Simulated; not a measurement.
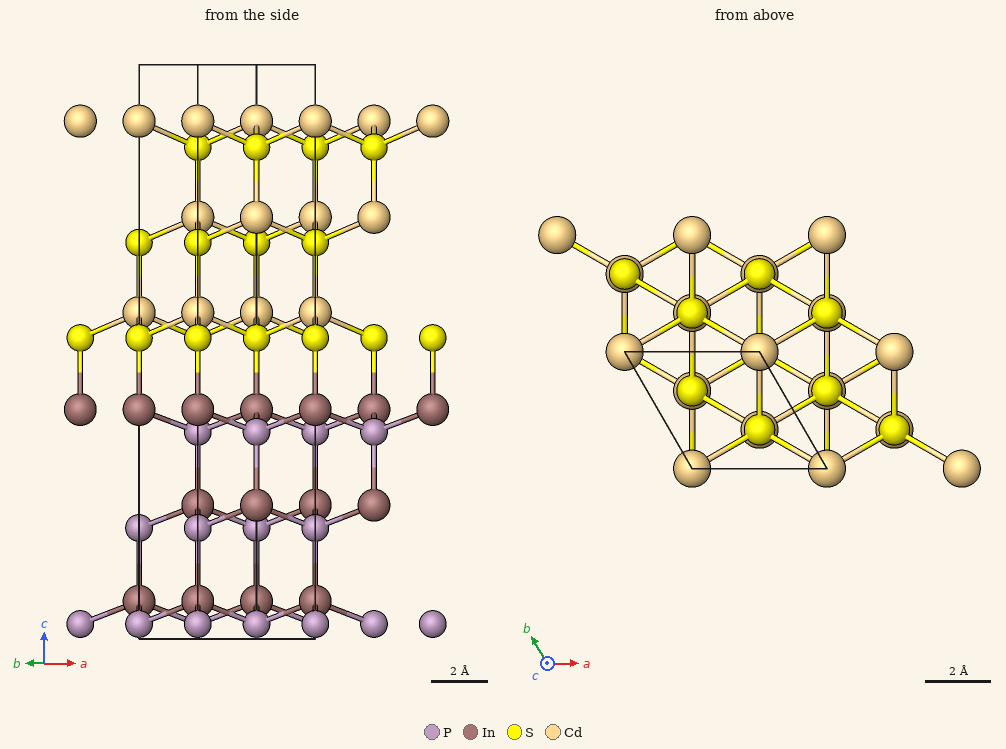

A ball-and-stick picture of a periodic stack of two materials, seen from the side and from above; the box is the simulation cell in a reduced setting, and 2×2 cells are drawn in the plane (a layer on the cell's face shows at both ends).

**Which materials form the stack, and in what orientation?**

InP (1 1 1) (F-43m, 6 atoms) and CdS (1 1 1) (F-43m, 6 atoms).

**Give the in-plane cell and the period of the stack.**

The in-plane vectors are 4.21 and 4.21 Å long, those of InP, to which CdS is strained; the stack repeats after 20.6 Å.

The atoms and the stacking vector were relaxed with DFT PBE, scalar-relativistic, plane waves, PAW, the in-plane cell held. The two parents, named as they started, are listed structures, not always the stable forms, and thin layers can change their stacking on relaxation.

Cost: the PBE cell relaxation behind this (12 atoms in its input) took 10 min on one thread of Intel Xeon Platinum 8259CL (Skylake/Cascade Lake), with a peak memory of 1.3 GiB. The host was shared, so the time is rough. The program was a development build.
